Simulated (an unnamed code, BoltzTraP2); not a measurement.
# Strain and the band edges of GaN

What does a small strain do to the gap and valleys of GaN?

Calculated with the unnamed code; DFT LDA, scalar-relativistic, plane waves, PAW; PAW set soft_1.

### Step 1. Set-up

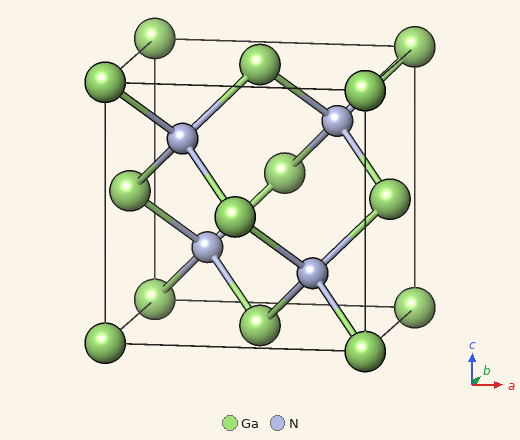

Start, viewed slightly off an axis; gallium green, nitrogen light blue. This picture shows the conventional cell, with its axes. Bonds to atoms that aren't drawn are left out. Some periodic images of atoms are drawn too.

As a file:

```cif
data_structure
_symmetry_space_group_name_H-M 'P 1'
_symmetry_Int_Tables_number 1
_cell_length_a 3.1869
_cell_length_b 3.1869
_cell_length_c 3.1869
_cell_angle_alpha 60.000
_cell_angle_beta 60.000
_cell_angle_gamma 60.000
_cell_volume 22.89
loop_
_atom_site_label
_atom_site_type_symbol
_atom_site_fract_x
_atom_site_fract_y
_atom_site_fract_z
_atom_site_occupancy
Ga1 Ga 0.00000 0.00000 0.00000 1
N2 N 0.25000 0.25000 0.25000 1
```

### Step 2. Run at the given cell

The cell keeps its given size, so that the results do not carry the functional's error in volume. Symmetry or small forces leave the ions in place.

Input file input.yaml:

```yaml
crystal:
  lattice:
    - [0.0, 2.253501, 2.253501]
    - [2.253501, 0.0, 2.253501]
    - [2.253501, 2.253501, 0.0]
  atoms:
    - { symbol: Ga, position: [0.0, 0.0, 0.0] }
    - { symbol: "N", position: [0.25, 0.25, 0.25] }
kpoints:
  mp_grid: { grid: [10, 10, 10] }
hamiltonian:
  xc: lda
  pseudopotentials: { kind: paw, paw: { folder: soft_1 }, xc_functional: pbe }
scf:
  occupations: { method: gaussian, width: 0.02 }
output:
  forces: true
  stress: true
  eigenvalues: true
  populations: true
```

Launch:

```sh
$ dft run input.yaml --threads 4 --pin off --max-ram 9216MiB --backend cpu --events-out ev --progress --plain --runs-dir out
```

Numbers of over 12 decimals in the logs are rounded to 6 here.

Output:

```text
Engine: dft, aarch64-unknown-linux-gnu
Pseudopotentials: kind: paw
Pseudopotential: Ga, paw, valence charge 13, recommended cutoff 420 eV (normal), soft_1/Ga.paw
Pseudopotential: N, paw, valence charge 5, recommended cutoff 420 eV (normal), soft_1/N.paw
Functional definition: SPW92
  exchange = slater_x
  correlation = pw_c
Crystal: 2 atoms, lattice volume = 22.888 Å³
[...]
k-point 1: bands = [... 5 lower, -4.0002, 8.1754, 9.1603, 9.1603, 11.8436, 18.8911, 19.5574, 19.5574]
  k-point 2: bands = [... 5 lower, -3.9990, 6.3574, 8.8943, 8.8943, 12.8945, 18.1186, 19.8239, 19.8239]
  k-point 46: bands = [... 5 lower, -1.8566, 3.4355, 5.6353, 5.6607, 15.0000, 17.3039, 19.8672, 20.2615]
--- Löwdin populations: 2 sites ---
  site symbol       q [e]
     0     Ga     12.2578
     1      N      5.7172
  spilling = 0.001388 (of n_electrons = 18.000000)
[key lines of the parts left out:]
SCF converged after 7 iterations
Free energy (F): -4082.071386 eV
Fermi energy:    10.136320 eV
P = ⅓ Tr σ = -6.5003 GPa (-65.003 kbar)
```

Wall time 0.79 s (4 threads of Arm Neoverse V2, shared host); peak memory 0.29 GiB; 2.4 s of CPU time.

Numbers from this step:

```
free energy                         : -4082.0714 eV
pressure                            : -6.500 GPa
energy per atom                     : -2041.0357 eV
volume per atom                     : 11.44 Å³/atom
VBM k                               : 0, 0, 0
CBM k                               : 0, 0, 0
gap on the ground-state mesh        : 1.736 eV
direct gap on the ground-state mesh : 1.736 eV
```

At this level the gap is 1.74 eV on the k-mesh of the self-consistent run, which can miss the band edges.

### Step 3. Curvature at the band edges

Central differences along 13 directions give the curvature at each extremum. Two step lengths are used, which the caption names.

input.yaml, the sections that differ from step 2:

```yaml
scf:
  occupations: { method: gaussian, width: 0.01 }
  n_extra_bands: 8
output:
  eigenvalues: true
  eigenstates:
    kpoints:
      - [0.0, 0.0, 0.0]
      - [0.0, 0.002869247, 0.002869247]
      - [0.002869247, 0.0, 0.002869247]
      - [0.002869247, 0.002869247, 0.0]
      - [0.002028864, 0.002028864, 0.004057727]
      - [-0.002028864, 0.002028864, 0.0]
      - [0.002028864, 0.004057727, 0.002028864]
      - [-0.002028864, 0.0, 0.002028864]
      [... 98 more points cut here ...]
checkpoint:
  read: start.run
  write: ck
  compress: false
  write_wavefunctions: false
  write_every: 100000
# crystal, kpoints, hamiltonian: as in step 2
```

Output:

```text
[...]
Crystal: 2 atoms, lattice volume = 22.888 Å³
Basis set: ecut = 420 eV, 459 PW (Γ)
Bands: 17, of which v1, the nominal top of the filled ones, is band 9 counted from 1 (8 counted from 0)
Symmetry: 24 space group operations
[...]
k-points: 47 of 1000 (time reversal used)
[...]
--- Band table (eV; the first three rows and the last of 47) ---
  k-point 0: bands = [... 5 lower, -3.9989, 9.2681, 9.2681, 9.2681, 11.0043, 19.3935, 19.3935, 19.3935, ... 4 higher]
  k-point 1: bands = [... 5 lower, -4.0002, 8.1754, 9.1603, 9.1603, 11.8436, 18.8911, 19.5574, 19.5574, ... 4 higher]
  k-point 2: bands = [... 5 lower, -3.9990, 6.3574, 8.8943, 8.8943, 12.8945, 18.1186, 19.8239, 19.8239, ... 4 higher]
  k-point 46: bands = [... 5 lower, -1.8566, 3.4355, 5.6353, 5.6607, 15.0000, 17.3039, 19.8672, 20.2615, ... 4 higher]
[key lines of the parts left out:]
SCF converged after 6 iterations
Free energy (F): -4082.071386 eV
Fermi energy:    10.136222 eV
```

Elapsed: 1.4 s, on 4 threads; peak memory 0.28 GiB.

Numbers from this step:

* gap: 1.736 eV
* least direct gap at the extrema: 1.736 eV

Principal masses from central differences at 0.008 and 0.03 1/Å; none where several bands meet, where no mass tensor could be fitted or where the gap at the point is too small for a parabola. Band extrema:

| band | point | k1 | k2 | k3 | valleys in the zone | degeneracy | E - E_VBM (eV) | direct gap there (eV) | m1 (m_e) | m2 (m_e) | m3 (m_e) | DOS mass of one valley (m_e) | conductivity mass (m_e) | non-parabolicity (1/eV) |
| --- | --- | --- | --- | --- | --- | --- | --- | --- | --- | --- | --- | --- | --- | --- |
| conduction | Γ | 0 | 0 | 0 | 1 | 1 | 1.736 | 1.736 | 0.159 | 0.159 | 0.159 | 0.159 | 0.159 | - |
| valence | Γ | 0 | 0 | 0 | 1 | 3 | 0 | 1.736 | - | - | - | - | - | - |

The refined gap is 1.736 eV, within a few meV of the value on the ground-state mesh. The valence top is threefold here, which spin–orbit coupling would split.

### Step 4. Strained cell: uniform, +0.5 %

Uniform scaling of the cell gives the volume potentials and the stiffness against it.

The cell differs from the one that the last finished run ended in (a 3.187 → 3.203 Å, b 3.187 → 3.203 Å, c 3.187 → 3.203 Å).

input.yaml, the sections that differ from step 3:

```yaml
crystal:
  lattice:
    - [0.0, 2.264768505, 2.264768505]
    - [2.264768505, 0.0, 2.264768505]
    - [2.264768505, 2.264768505, 0.0]
  atoms:
    - { symbol: Ga, position: [0.0, 0.0, 0.0] }
    - { symbol: "N", position: [0.25, 0.25, 0.25] }
kpoints:
  mp_grid: { grid: [8, 8, 8] }
output:
  forces: true
  stress: true
  eigenvalues: true
  eigenstates: { kpoints: [[0.0, 0.0, 0.0], [0.0, 0.0, 0.0]] }
  write_potential: true
  volumetric_format: npy
# hamiltonian, scf: as in step 3
# checkpoint: removed
```

Output:

```text
[...]
Crystal: 2 atoms, lattice volume = 23.233 Å³
Basis set: ecut = 420 eV, 459 PW (Γ)
Bands: 17, of which v1, the nominal top of the filled ones, is band 9 counted from 1 (8 counted from 0)
Symmetry: 24 space group operations
[...]
k-points: 29 of 512 (time reversal used)
[...]
k-point 0: bands = [... 5 lower, -4.2242, 9.0434, 9.0434, 9.0434, 10.6819, 19.0750, 19.0750, 19.0750, ... 4 higher]
  k-point 1: bands = [... 5 lower, -4.2257, 7.5182, 8.8823, 8.8823, 11.8188, 18.3646, 19.3092, 19.3092, ... 4 higher]
  k-point 2: bands = [... 5 lower, -4.1160, 5.2029, 8.5260, 8.5260, 12.9609, 17.5700, 19.5387, 19.5387, ... 4 higher]
  k-point 28: bands = [... 5 lower, -2.0634, 3.3207, 5.3708, 5.4296, 15.1337, 17.1222, 19.0786, 19.8920, ... 4 higher]
[key lines of the parts left out:]
SCF converged after 7 iterations
Free energy (F): -4082.054239 eV
Fermi energy:    9.862681 eV
P = ⅓ Tr σ = -9.0088 GPa (-90.088 kbar)
```

The job ended after 0.71 s (4 threads; peak memory 0.28 GiB; 2.1 s of CPU time).

From the run's Fermi level; bands 1 to 9 are filled. Levels at the listed points:

| k1 | k2 | k3 | band 7 (eV) | band 8 (eV) | band 9 (eV) | band 10 (eV) | band 11 (eV) | band 12 (eV) |
| --- | --- | --- | --- | --- | --- | --- | --- | --- |
| 0 | 0 | 0 | -0.8192 | -0.8192 | -0.8192 | 0.8192 | 9.212 | 9.212 |
| 0 | 0 | 0 | -0.8192 | -0.8192 | -0.8192 | 0.8192 | 9.212 | 9.212 |

The pressure is -9.01 GPa.

The run ends at a pressure of -9.01 GPa.

### Step 5. Strained cell: uniform, -0.5 %

The opposite sign, so that central differences cancel the even orders.

The cell differs from the one that the last finished run ended in (a 3.203 → 3.171 Å, b 3.203 → 3.171 Å, c 3.203 → 3.171 Å).

input.yaml: that of step 4 with these lines changed.

```diff
@@ -2,5 +2,5 @@
   lattice:
-    - [0.0, 2.264768505, 2.264768505]
-    - [2.264768505, 0.0, 2.264768505]
-    - [2.264768505, 2.264768505, 0.0]
+    - [0.0, 2.242233495, 2.242233495]
+    - [2.242233495, 0.0, 2.242233495]
+    - [2.242233495, 2.242233495, 0.0]
   atoms:
```

Output:

```text
[...]
Crystal: 2 atoms, lattice volume = 22.546 Å³
Basis set: ecut = 420 eV, 459 PW (Γ)
Bands: 17, of which v1, the nominal top of the filled ones, is band 9 counted from 1 (8 counted from 0)
Symmetry: 24 space group operations
[...]
k-points: 29 of 512 (time reversal used)
[...]
k-point 0: bands = [... 5 lower, -3.7703, 9.4988, 9.4988, 9.4988, 11.3327, 19.7177, 19.7177, 19.7177, ... 4 higher]
  k-point 1: bands = [... 5 lower, -3.7720, 7.9801, 9.3316, 9.3316, 12.4458, 19.0051, 19.9602, 19.9602, ... 4 higher]
  k-point 2: bands = [... 5 lower, -3.7082, 5.6043, 8.9618, 8.9618, 13.6028, 18.1980, 20.1873, 20.1873, ... 4 higher]
  k-point 28: bands = [... 5 lower, -1.5897, 3.6639, 5.6945, 5.7368, 15.6497, 17.8776, 19.7696, 20.4734, ... 4 higher]
[key lines of the parts left out:]
SCF converged after 7 iterations
Free energy (F): -4082.081988 eV
Fermi energy:    10.415773 eV
P = ⅓ Tr σ = -3.8150 GPa (-38.150 kbar)
```

Run time: 0.72 s. Hardware: 4 threads; peak memory 0.27 GiB.

From the run's Fermi level; bands 1 to 9 are filled. Levels at the listed points:

| k1 | k2 | k3 | band 7 (eV) | band 8 (eV) | band 9 (eV) | band 10 (eV) | band 11 (eV) | band 12 (eV) |
| --- | --- | --- | --- | --- | --- | --- | --- | --- |
| 0 | 0 | 0 | -0.917 | -0.917 | -0.917 | 0.9169 | 9.302 | 9.302 |
| 0 | 0 | 0 | -0.917 | -0.917 | -0.917 | 0.9169 | 9.302 | 9.302 |

The pressure is -3.82 GPa.

The run ends at a pressure of -3.82 GPa.

### Step 6. Strained cell: along z, +0.5 %

A stretch along z lowers the symmetry: it can split degenerate edges and shift valleys on the z axis against those on x and y.

The cell differs from the one that the last finished run ended in (a 3.171 → 3.195 Å, b 3.171 → 3.195 Å, c 3.171 → 3.187 Å).

input.yaml: that of step 5 with these lines changed.

```diff
@@ -2,5 +2,5 @@
   lattice:
-    - [0.0, 2.242233495, 2.242233495]
-    - [2.242233495, 0.0, 2.242233495]
-    - [2.242233495, 2.242233495, 0.0]
+    - [0.0, 2.253501, 2.264768505]
+    - [2.253501, 0.0, 2.264768505]
+    - [2.253501, 2.253501, 0.0]
   atoms:
```

Output:

```text
[...]
Crystal: 2 atoms, lattice volume = 23.002 Å³
Basis set: ecut = 420 eV, 459 PW (Γ)
Bands: 17, of which v1, the nominal top of the filled ones, is band 9 counted from 1 (8 counted from 0)
Symmetry: 8 space group operations
[...]
k-points: 59 of 512 (time reversal used)
[...]
k-point 0: bands = [... 5 lower, -4.0741, 9.1774, 9.2011, 9.2011, 10.8965, 19.2825, 19.2825, 19.2963, ... 4 higher]
  k-point 1: bands = [... 5 lower, -4.0759, 7.6703, 9.0205, 9.0397, 12.0253, 18.5753, 19.5239, 19.5246, ... 4 higher]
  k-point 2: bands = [... 5 lower, -3.9813, 5.3350, 8.6556, 8.6828, 13.1726, 17.7763, 19.7349, 19.7712, ... 4 higher]
  k-point 58: bands = [... 5 lower, -2.2097, 2.9693, 6.5056, 6.5056, 12.4717, 15.6959, 20.6141, 22.9137, ... 4 higher]
[key lines of the parts left out:]
SCF converged after 7 iterations
Free energy (F): -4082.065859 eV
Fermi energy:    10.048823 eV
P = ⅓ Tr σ = -7.3614 GPa (-73.614 kbar)
```

Elapsed: 1.1 s, on 4 threads; peak memory 0.3 GiB; 3.5 s of CPU time.

From the run's Fermi level; bands 1 to 9 are filled. Levels at the listed points:

| k1 | k2 | k3 | band 7 (eV) | band 8 (eV) | band 9 (eV) | band 10 (eV) | band 11 (eV) | band 12 (eV) |
| --- | --- | --- | --- | --- | --- | --- | --- | --- |
| 0 | 0 | 0 | -0.8714 | -0.8477 | -0.8477 | 0.8477 | 9.234 | 9.234 |
| 0 | 0 | 0 | -0.8714 | -0.8477 | -0.8477 | 0.8477 | 9.234 | 9.234 |

The run ends at a pressure of -7.36 GPa.

### Step 7. Strained cell: along z, -0.5 %

The same strain reversed: the difference of the two runs gives the linear term.

The cell differs from the one that the last finished run ended in (a 3.195 → 3.179 Å, b 3.195 → 3.179 Å, γ 59.8 → 60.2°).

input.yaml: that of step 6 with these lines changed.

```diff
@@ -2,4 +2,4 @@
   lattice:
-    - [0.0, 2.253501, 2.264768505]
-    - [2.253501, 0.0, 2.264768505]
+    - [0.0, 2.253501, 2.242233495]
+    - [2.253501, 0.0, 2.242233495]
     - [2.253501, 2.253501, 0.0]
```

Output:

```text
[...]
Crystal: 2 atoms, lattice volume = 22.773 Å³
Basis set: ecut = 420 eV, 459 PW (Γ)
Bands: 17, of which v1, the nominal top of the filled ones, is band 9 counted from 1 (8 counted from 0)
Symmetry: 8 space group operations
[...]
k-points: 59 of 512 (time reversal used)
[...]
k-point 0: bands = [... 5 lower, -3.9228, 9.3372, 9.3372, 9.3606, 11.1135, 19.4921, 19.5059, 19.5059, ... 4 higher]
  k-point 1: bands = [... 5 lower, -3.9246, 7.8243, 9.1703, 9.1896, 12.2344, 18.7888, 19.7402, 19.7422, ... 4 higher]
  k-point 2: bands = [... 5 lower, -3.8454, 5.4688, 8.8007, 8.8280, 13.3865, 17.9857, 19.9497, 19.9887, ... 4 higher]
  k-point 58: bands = [... 5 lower, -2.0252, 3.1537, 6.5714, 6.5714, 12.5829, 15.7999, 20.9281, 23.1354, ... 4 higher]
[key lines of the parts left out:]
SCF converged after 7 iterations
Free energy (F): -4082.075205 eV
Fermi energy:    10.237051 eV
P = ⅓ Tr σ = -5.6312 GPa (-56.312 kbar)
```

It took 1.1 s on 4 threads; peak memory 0.29 GiB.

From the run's Fermi level; bands 1 to 9 are filled. Levels at the listed points:

| k1 | k2 | k3 | band 7 (eV) | band 8 (eV) | band 9 (eV) | band 10 (eV) | band 11 (eV) | band 12 (eV) |
| --- | --- | --- | --- | --- | --- | --- | --- | --- |
| 0 | 0 | 0 | -0.8999 | -0.8999 | -0.8764 | 0.8764 | 9.255 | 9.269 |
| 0 | 0 | 0 | -0.8999 | -0.8999 | -0.8764 | 0.8764 | 9.255 | 9.269 |

The run ends at a pressure of -5.63 GPa.

### Step 8. Strained cell: shear along [111], +0.5 %

A shear along [111] gives the trigonal potential and C44. The ions follow it, since the sublattices can shift against each other.

The cell differs from the one that the last finished run ended in (a 3.179 → 3.203 Å, b 3.179 → 3.203 Å, c 3.187 → 3.203 Å, α 59.9 → 59.3°, β 59.9 → 59.3°, γ 60.2 → 59.3°).

input.yaml, the sections that differ from step 7:

```yaml
crystal:
  lattice:
    - [0.02253501, 2.264768505, 2.264768505]
    - [2.264768505, 0.02253501, 2.264768505]
    - [2.264768505, 2.264768505, 0.02253501]
  atoms:
    - { symbol: Ga, position: [0.0, 0.0, 0.0] }
    - { symbol: "N", position: [0.25, 0.25, 0.25] }
relax:
  adjacent_minimum: "off"
  f_tol: 0.002
  max_steps: 30
# kpoints, hamiltonian, scf, output: as in step 7
```

Output:

```text
[...]
k-point 64: bands = [... 5 lower, -2.6627, 2.1000, 8.3592, 8.3592, 13.9420, 17.8056, 19.6354, 19.6354, ... 4 higher]
--- Relaxed structure (4 steps of the walk, 4 accepted, 0 SCFs on fresh bases) ---
  F+E_penalty+E_count = -4082.06774465 eV   max|allowed force component| = 2.878e-5 eV/Å
  atoms:
    - { symbol: Ga, position: [0.000643264, 0.000643264, 0.000643264] }
    - { symbol: N, position: [0.249357, 0.249357, 0.249357] }
[key lines of the parts left out:]
SCF converged after 6 iterations
Free energy (F): -4082.067745 eV
Fermi energy:    10.151148 eV
P = ⅓ Tr σ = -6.4860 GPa (-64.860 kbar)
```

The job ended after 3.2 s (4 threads; peak memory 0.31 GiB; 11 s of CPU time).

(Continued in part 2 of 2.)

[Launcher and loader lines and one remark on files are left out of these logs.]

[Logs are printed without paths, hosts, clocks, repeated set-up lines and the standing remarks that a program may print on its own settings, such as how far it seeks lower states.]

[Hosts, paths, dates, database ids (printed as entryN), source tags and the programs' standing remarks are cut or masked in the printed files.]
